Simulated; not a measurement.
**Band-structure calculation, with input and output: FeCu (part 1 of 2)**

The run: band-structure calculation of FeCu (Cmmm, 2 atoms in the cell). Method and program: DFT, PBEsol, PAW with the program's default frozen-core files, scalar-relativistic, spin-polarised.

The structure derives from a Materials Project entry. It belongs to a series of runs on one base structure; here: exchange couplings and spin waves by the force theorem, PAW files. Figures and captions count atoms from 1; the log counts them from 0 in places.

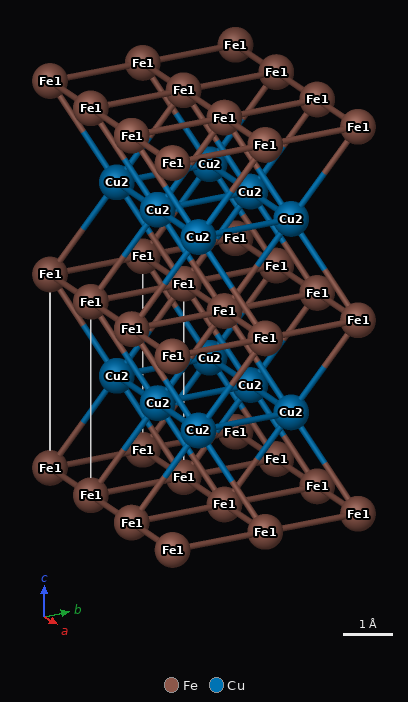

The input geometry (ball-and-stick view of the cell of the calculation, repeated 3 × 2 × 2, seen slightly off an axis; atoms are numbered from 1 in the order of the input). An atom can appear more than once, as a periodic image. Near neighbours in the periodic cell (some may lie outside the picture): Fe has 4 Cu at 2.52 Å and 4 Fe at 2.45 Å; Cu has 4 Cu at 2.45 Å and 4 Fe at 2.52 Å.

## Results in brief

```csv
quantity,value
outcome,converged
space group (tolerance 0.01 Å),Cmmm (65)
electrons treated,35
free energy,−11037.2233 eV
Fermi energy,17.221 eV
net moment of the cell,2.66 μB
integrated absolute moment,2.86 μB
electronic character,metal
hardware,"2 threads of Arm Neoverse V1, 24 GiB of memory available, shared host"
wall time,2.3 min (CPU time 4.6 min)
peak memory,0.95 GiB
```

## Input
```yaml
crystal:
  lattice:
    - [1.438272, -1.987934, 0.0]
    - [1.438272, 1.987934, 0.0]
    - [0.0, 0.0, 4.138135]
  atoms:
    - { symbol: Fe, position: [0.0, 0.0, 0.0], spin: 2.6 }
    - { symbol: Cu, position: [0.5, 0.5, 0.5] }
magnetization:
  spin_polarized: true
kpoints:
  mp_grid: { grid: [12, 12, 6] }
  band_path:
    path:
      - [0.0, 0.0, 0.0]
      - [-0.5, 0.5, 0.0]
      - [-0.3808633811, 0.6191366189, 0.0]
      - [0.3808633811, 0.3808633811, 0.0]
      - [0.0, 0.0, 0.0]
      - [0.0, 0.0, 0.5]
      - [0.3808633811, 0.3808633811, 0.5]
      - [-0.3808633811, 0.6191366189, 0.5]
      - [-0.5, 0.5, 0.5]
    npoints: 8
scf:
  occupations: { method: fermi_dirac, width: 0.03 }
  lower_state_search: "off"
hamiltonian:
  xc: pbesol
  pseudopotentials: { kind: paw }
output:
  eigenvalues: false
  eigenstates:
    nscf_kmesh: { grid: [12, 12, 6] }
    top_band: c21
    exchange_couplings: { magnetic: [{ species: Fe }] }
  write_density: true
  write_potential: true
  elf: true
  volumetric_format: npy
```

Launch command:
```bash
dft run input.yaml --threads 2 --pin off --max-ram 5120MiB --backend cpu --events-out ev --progress --plain --runs-dir out
```

## Output
```
settings of this run that can trade accuracy for cost: output.eigenvalues: false. Do not mix this run's numbers with those of runs without the same settings; the input reference describes each key
Engine: dft, aarch64-unknown-linux-gnu
Pseudopotentials: kind: paw
Pseudopotential: Fe, paw, valence charge 16, recommended cutoff 420 eV (normal), Fe.paw
Pseudopotential: Cu, paw, valence charge 19, recommended cutoff 420 eV (normal), Cu.paw
Functional definition: PBEsol
  exchange = pbesol_x
  correlation = pbesol_c
Crystal: 2 atoms, lattice volume = 23.663 Å³
Basis set: ecut = 420 eV, 447 PW (Γ)
Bands: 23, of which v1, the nominal top of the filled ones, is band 18 counted from 1 (17 counted from 0)
Symmetry: 8 space group operations
Space group: Cmmm (ITA 65), of the structure as read, at distance tolerance 2.9e-5 Å
Magnetic group: BNS 65.481 (UNI 579), of the structure as read, at distance tolerance 2.9e-5 Å
k-points: 172 of 864
Non-local potential: Fe, projectors of the file, l = 0: 3, l = 1: 2, l = 2: 3, l = 3: 1
Non-local potential: Cu, projectors of the file, l = 0: 3, l = 1: 2, l = 2: 3, l = 3: 1
PAW form: soft (Blöchl's): semilocal exchange-correlation on the pseudo side does not see the compensation charge
PAW frozen core: Fe, regenerated for the run's functional, and the local potential with it (the file was generated under x = pbe(κ = 0.804, μ = 0.2195149727645171), c = pbe(β = 0.06672455060314922))
PAW frozen core: Cu, regenerated for the run's functional, and the local potential with it (the file was generated under x = pbe(κ = 0.804, μ = 0.2195149727645171), c = pbe(β = 0.06672455060314922))
PAW one-centre angular grid: Fe, 590 points (default); XC on 64 Gauss nodes
PAW one-centre angular grid: Cu, 590 points (default); XC on 64 Gauss nodes
Initial density: superposition of atomic densities (chi_scale 0.1, normalization cell)
Starting moments: Σ|m| = 2.6 μB on 1 of 2 sites
Initial wavefunctions: pseudopotential atomic-orbital guess
Functional: x = pbesol(κ = 0.804, μ = 0.12345679012345678), c = pbesol(β = 0.046)
SCF iter   1: F=—  HF=-11044.039229 eV  |F-HF|=—  |Δ(HF+E_count)|=         —  Δρ=5.70e-1 (↑3.85e-1 ↓5.70e-1)  dr2=2.03e2  dr2_m=5.23e0  M=0.795 μB ∫|m|=0.864 μB  β_m=0.30  ethr=3.10e-3  ⟨swp⟩=4.8  Hψ=29466  notcnv=0
preconditioner: auto → none  [metal: Δε(μ)=0.003 eV  Ē_g=8.802 eV  σ=0.030 eV  W_gap=0.02  n_scr=6 (ndim 8)  ℏωp=33.3 eV  f_vac=0.000  D(μ)=5.91/eV (n_scr^D=118)  sad-step TF]
SCF iter   2: F=—  HF=-11050.525110 eV  |F-HF|=—  |Δ(HF+E_count)|=    6.49e0  Δρ=3.59e-1 (↑3.59e-1 ↓2.74e-1)  dr2=6.47e1  dr2_m=9.97e-1  M=1.143 μB ∫|m|=1.238 μB  β_m=0.30  ethr=3.10e-3  ⟨swp⟩=4.0  Hψ=24842  notcnv=0  defer=104
SCF iter   3: F=—  HF=-11038.427244 eV  |F-HF|=—  |Δ(HF+E_count)|=    1.21e1  Δρ=1.34e-1 (↑1.10e-1 ↓1.34e-1)  dr2=9.30e0  dr2_m=1.38e-1  M=1.852 μB ∫|m|=1.964 μB  β_m=1.00  ethr=3.10e-3  ⟨swp⟩=3.7  Hψ=23501  notcnv=0  defer=240
SCF iter   4: F=—  HF=-11037.150758 eV  |F-HF|=—  |Δ(HF+E_count)|=    1.28e0  Δρ=6.33e-2 (↑4.28e-2 ↓6.33e-2)  dr2=1.90e0  dr2_m=1.38e-1  M=2.153 μB ∫|m|=2.290 μB  β_m=1.00  ethr=3.10e-3  ⟨swp⟩=2.4  Hψ=18590  notcnv=0  defer=261
SCF iter   5: F=—  HF=-11037.048839 eV  |F-HF|=—  |Δ(HF+E_count)|=   1.02e-1  Δρ=2.69e-2 (↑2.00e-2 ↓2.69e-2)  dr2=3.55e-1  dr2_m=3.46e-2  M=2.286 μB ∫|m|=2.435 μB  β_m=1.00  ethr=3.10e-3  ⟨swp⟩=2.0  Hψ=12204  notcnv=0  defer=263
SCF iter   6: F=—  HF=-11037.097348 eV  |F-HF|=—  |Δ(HF+E_count)|=   4.85e-2  Δρ=8.87e-3 (↑7.35e-3 ↓8.87e-3)  dr2=2.96e-2  dr2_m=3.41e-3  M=2.318 μB ∫|m|=2.480 μB  β_m=0.30  ethr=1.02e-3  ⟨swp⟩=2.7  Hψ=11320  notcnv=0  defer=263
Mixer restart at iter 6: flushing history
spin-set hold released at iteration 6 (site moments contracting): the magnetisation degrees of freedom join the quasi-Newton model from the next iteration; the mixer history was flushed
SCF iter   7: F=—  HF=-11037.155553 eV  |F-HF|=—  |Δ(HF+E_count)|=   5.82e-2  Δρ=1.29e-2 (↑1.29e-2 ↓1.03e-2)  dr2=8.86e-2  dr2_m=1.11e-2  M=2.358 μB ∫|m|=2.526 μB  β_m=0.30  ethr=8.46e-5  ⟨swp⟩=2.2  Hψ=16547  notcnv=0  defer=267
SCF iter   8: F=—  HF=-11037.201771 eV  |F-HF|=—  |Δ(HF+E_count)|=   4.62e-2  Δρ=2.37e-2 (↑1.33e-2 ↓2.37e-2)  dr2=2.82e-1  dr2_m=1.29e-2  M=2.391 μB ∫|m|=2.562 μB  β_m=0.03  ethr=8.46e-5  ⟨swp⟩=3.2  Hψ=15439  notcnv=0  defer=267
SCF iter   9: F=—  HF=-11037.180437 eV  |F-HF|=—  |Δ(HF+E_count)|=   2.13e-2  Δρ=9.73e-3 (↑7.41e-3 ↓9.73e-3)  dr2=5.80e-3  dr2_m=1.47e-2  M=2.401 μB ∫|m|=2.574 μB  β_m=0.04  ethr=8.46e-5  ⟨swp⟩=2.7  Hψ=14775  notcnv=0  defer=271
SCF iter  10: F=—  HF=-11037.190978 eV  |F-HF|=—  |Δ(HF+E_count)|=   1.05e-2  Δρ=8.37e-3 (↑8.37e-3 ↓8.20e-3)  dr2=6.99e-4  dr2_m=1.46e-2  M=2.425 μB ∫|m|=2.602 μB  β_m=0.12  ethr=1.66e-5  ⟨swp⟩=2.2  Hψ=10518  notcnv=0  defer=271
SCF iter  11: F=—  HF=-11037.216435 eV  |F-HF|=—  |Δ(HF+E_count)|=   2.55e-2  Δρ=6.34e-3 (↑5.20e-3 ↓6.34e-3)  dr2=3.57e-3  dr2_m=6.45e-3  M=2.544 μB ∫|m|=2.733 μB  β_m=0.31  ethr=2.00e-6  ⟨swp⟩=2.3  Hψ=15164  notcnv=0  defer=271
SCF iter  12: F=—  HF=-11037.222223 eV  |F-HF|=—  |Δ(HF+E_count)|=   5.79e-3  Δρ=2.29e-3 (↑2.29e-3 ↓1.94e-3)  dr2=6.59e-4  dr2_m=7.82e-4  M=2.655 μB ∫|m|=2.859 μB  β_m=0.43  ethr=2.00e-6  ⟨swp⟩=2.2  Hψ=15247  notcnv=0  defer=271
SCF iter  13: F=—  HF=-11037.222994 eV  |F-HF|=—  |Δ(HF+E_count)|=   7.71e-4  Δρ=1.90e-3 (↑1.68e-3 ↓1.90e-3)  dr2=3.02e-4  dr2_m=5.64e-4  M=2.651 μB ∫|m|=2.850 μB  β_m=0.55  ethr=1.88e-6  ⟨swp⟩=2.1  Hψ=13281  notcnv=0  defer=270
SCF iter  14: F=—  HF=-11037.223358 eV  |F-HF|=—  |Δ(HF+E_count)|=   3.64e-4  Δρ=1.13e-3 (↑4.58e-4 ↓1.13e-3)  dr2=1.93e-4  dr2_m=7.42e-5  M=2.661 μB ∫|m|=2.862 μB  β_m=0.57  ethr=8.64e-7  ⟨swp⟩=2.2  Hψ=13106  notcnv=0  defer=270
SCF iter  15: F=—  HF=-11037.223344 eV  |F-HF|=—  |Δ(HF+E_count)|=   1.44e-5  Δρ=4.37e-4 (↑3.21e-4 ↓4.37e-4)  dr2=1.96e-5  dr2_m=2.38e-5  M=2.662 μB ∫|m|=2.862 μB  β_m=0.69  ethr=5.51e-7  ⟨swp⟩=2.1  Hψ=9638  notcnv=0  defer=271
SCF iter  16: F=—  HF=-11037.223346 eV  |F-HF|=—  |Δ(HF+E_count)|=   2.25e-6  Δρ=3.36e-4 (↑3.36e-4 ↓1.69e-4)  dr2=6.01e-6  dr2_m=1.28e-5  M=2.659 μB ∫|m|=2.859 μB  β_m=0.59  ethr=5.61e-8  ⟨swp⟩=2.4  Hψ=12088  notcnv=0  defer=271
SCF iter  17: F=—  HF=-11037.223349 eV  |F-HF|=—  |Δ(HF+E_count)|=   2.56e-6  Δρ=8.49e-5 (↑8.49e-5 ↓4.56e-5)  dr2=3.50e-7  dr2_m=8.61e-7  M=2.660 μB ∫|m|=2.860 μB  β_m=0.68  ethr=1.72e-8  ⟨swp⟩=1.6  Hψ=9357  notcnv=0  defer=271
SCF iter  18: F=—  HF=-11037.223349 eV  |F-HF|=—  |Δ(HF+E_count)|=   3.63e-7  Δρ=5.11e-5 (↑1.97e-5 ↓5.11e-5)  dr2=1.01e-6  dr2_m=7.34e-8  M=2.661 μB ∫|m|=2.860 μB  β_m=0.48  ethr=2.86e-10  ⟨swp⟩=6.5  Hψ=30596  notcnv=0
iter 19 met the thresholds in force, and the SCF goes on: an eigenvalue changes by 0.52 meV, over its tolerance of 0.50 meV (output.eigenvalues, Limitations)
SCF iter  19: F=-11037.223349 eV  HF=-11037.223349 eV  |F-HF|=4.76e-9  |Δ(HF+E_count)|=   9.25e-8  Δρ=8.38e-6 (↑8.38e-6 ↓5.78e-6)  dr2=9.78e-9  dr2_m=7.93e-9  M=2.661 μB ∫|m|=2.860 μB  β_m=0.59  ethr=2.86e-10  ⟨swp⟩=1.3  Hψ=20298  notcnv=0
SCF iter  20: F=-11037.223349 eV  HF=-11037.223349 eV  |F-HF|=8.19e-10  |Δ(HF+E_count)|=   3.14e-9  Δρ=3.72e-6 (↑2.94e-6 ↓3.72e-6)  dr2=1.58e-9  dr2_m=1.87e-9  M=2.661 μB ∫|m|=2.860 μB  ethr=2.79e-11  ⟨swp⟩=1.0  Hψ=17519  notcnv=0
SCF 1 converged in 20 iterations: F = -11037.223349 eV  dr2 = 1.58e-9
  greatest PAW one-centre occupation: 1.002 electrons in one spin orbital (limit 2), on the Fe atom at site 0 (counted from 0), in its partial waves of l = 1
```

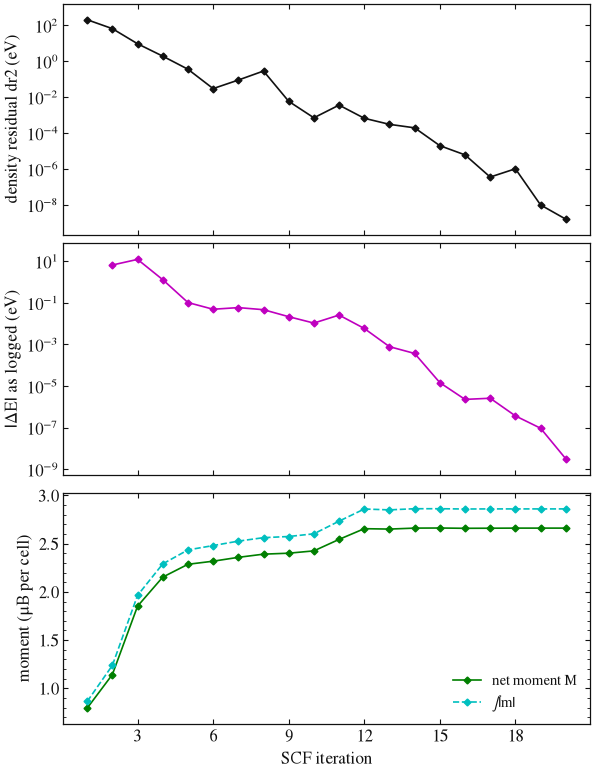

Convergence of the self-consistent field: density residual dr2, size of the energy change and magnetic moment against the SCF iteration. The residual falls unevenly and jumps up by a factor of two or more 4 times on the way down. The net moment goes from 0.8 to 2.7 μB per cell.

```
NSCF: frozen V_eff on 65 k-points
NSCF: frozen V_eff on 172 k-points
Exchange couplings: 0 of 2 parts done
Exchange couplings: 1 of 2 parts done
Exchange couplings: 0 of 7 parts done
Exchange couplings: 1 of 7 parts done
Exchange couplings: 2 of 7 parts done
Exchange couplings: 3 of 7 parts done
Exchange couplings: 4 of 7 parts done
Exchange couplings: 5 of 7 parts done
Exchange couplings: 6 of 7 parts done
SCF converged after 20 iterations
an eigenvalue changed by more than its tolerance at an iteration that met the thresholds in force, so the SCF went on 1 time: the last check found none over its tolerance
Magnetization: 2.6607 μB (18.8304 up, 16.1696 down)
Absolute magnetization: 2.8625 μB (∫|ρ↑−ρ↓|, with the PAW one-centre terms)
Spin contamination: 0.0826 ħ² per cell (⟨S²⟩ above its minimum at these occupations)
Per-site moments (μB) at R_I (Å): [(2.577381935840367, 1.0121398387587266), (0.10073991021171085, 1.0121398387587266)]
Free energy (F): -11037.223349 eV
Harris-Foulkes:  -11037.223349 eV  (|F-HF|=8.19e-10)
Internal energy: -11037.217804 eV  (E = F + TS)
E sigma→0 (E₀):  -11037.220576 eV
Entropy (-TS):   -0.005545 eV (-2.772 meV/atom)
Fermi energy:    17.220531 eV
```
